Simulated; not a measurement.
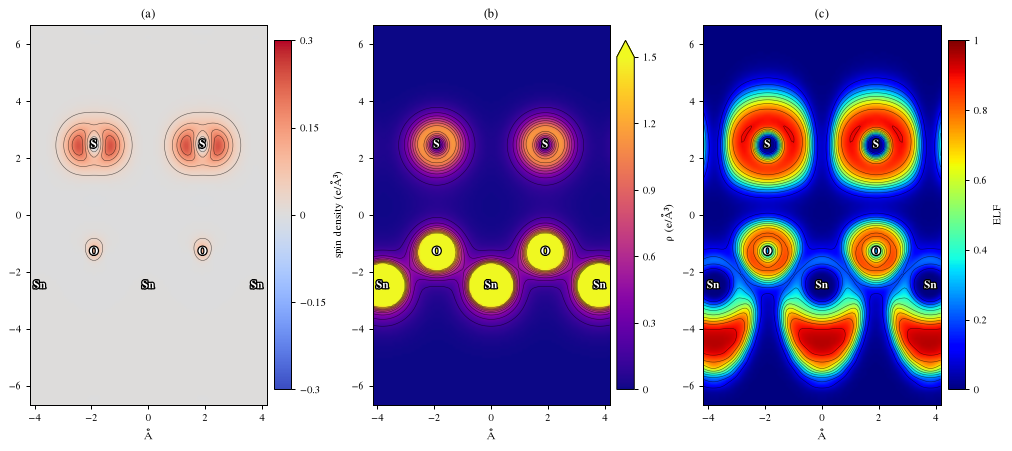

Sn2SO2 (slab). (a) spin density; (b) valence charge density (pseudo); (c) ELF on the (100) plane of the calculation cell, a cut from vacuum to vacuum.

A point of a scan over the structure, not its minimum; not relaxed (largest force 1.3 eV/Å); PAW files of the earlier set (soft_1); spin-polarised.

The calculation used an electronic-structure code, DFT PBE+D3(BJ), scalar-relativistic, plane waves, PAW.

> What do the fields say about this system?

Atoms in the plane: Sn, O and S.
Sn–O (2.25 Å): ρ at the midpoint is about 0.44 e/Å³; the ELF peaks at about 0.85 in the valence shell of O, 0.6 Å from its nucleus, and is about 0.20 at the midpoint (no shared electron pair shows on this line).
The density dies away to nearly zero in the vacuum.
The ELF also peaks beside S, away from the bonds: non-bonding electrons, paired or unpaired.
The spin density sits on S: +1.1 μB in one cell of 5 atoms, with smaller moments on other sites: Sn (up to +0.06 μB) and O (up to +0.05 μB): a single local moment. The cell of the calculation (5 atoms) carries 1.5 μB of net spin moment.

The PBE+D3(BJ) single point behind this (5 atoms in its input) needed 84 s (wall time) on one thread of Intel Xeon Platinum 8175M (Skylake/Cascade Lake), with a peak memory of 0.58 GiB. The host was shared with other jobs. The program was a development build.
